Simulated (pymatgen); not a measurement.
# X-ray and neutron powder patterns of Mn₂V₂O₇

Mn₂V₂O₇ (space group C2/m, No. 12); a = 6.719 Å, b = 8.719 Å, c = 4.966 Å and β = 103.6°. The two patterns below are simulations from the same structure, for X-rays of 0.3542 Å and neutrons of 1.225 Å (without magnetic scattering). The axis d doesn’t depend on the wavelength, so lines of the same planes stand at the same place.

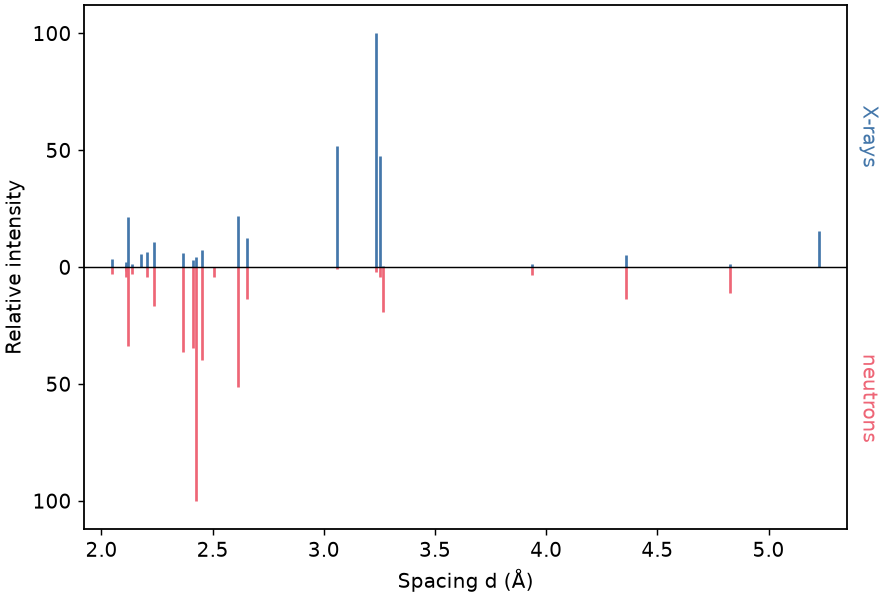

In the range that both cover, (021) (d = 3.235 Å) is the strongest line with X-rays and (131̄) (d = 2.426 Å) with neutrons. (131̄) goes from 4 % with X-rays to 100 % with neutrons. (021) goes from 100 % with X-rays to 2 % with neutrons. X-rays scatter from electrons, so Mn with 25 of them outweighs O with 8, and the atoms' scattering falls off towards small d. Neutrons scatter from nuclei, without such a fall-off, and with scattering lengths that have nothing to do with the number of electrons: −3.7 fm for Mn, −0.4 fm for V and 5.8 fm for O. The negative sign of Mn and V means a phase opposite to that of the other nuclei. The X-ray pattern was computed with B factors of 0.4 to 0.5 Å², the neutron pattern with the atoms at rest. Both patterns are scaled to their strongest line in the range shown; lines under about 0.5 % are missing.

Run times and hardware (pymatgen, Mn2V2O7), all on 1 thread of AMD EPYC 9R45 (Zen 5), shared host:

| run | wall time |
| --- | --- |
| X-ray powder pattern | 1.1 s |
| neutron powder pattern | 1.1 s |
